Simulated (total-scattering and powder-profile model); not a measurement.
# NaCd₄As₃: how vibrations blur the distances

NaCd₄As₃ (space group R3̄m, No. 166); a = 4.455 Å and c = 33.681 Å. G(r) was computed for X-rays from the same positions with three strengths of thermal motion, and cut at Q = 18 Å⁻¹, which leaves small ripples.

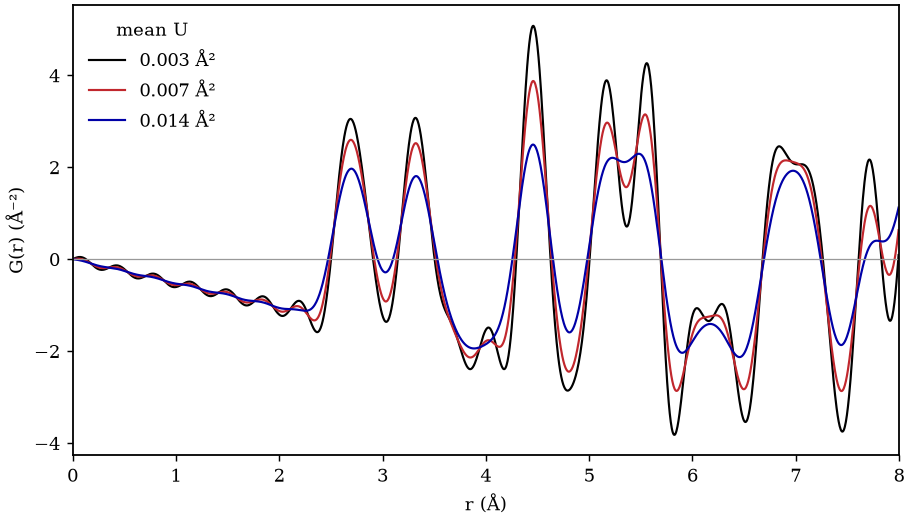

The highest peak shown, at 4.46 Å, sinks from 5.1 to 2.5 Å⁻² as the mean square displacement of the atoms (along one direction) goes from 0.003 to 0.014 Å². A pair's distance spreads by the displacements of both atoms, so its peak has the variance Uᵢ + Uⱼ; the number of pairs, and with it the area, stays. The model lets near neighbours move partly together, which keeps the first peaks sharper than the far ones.
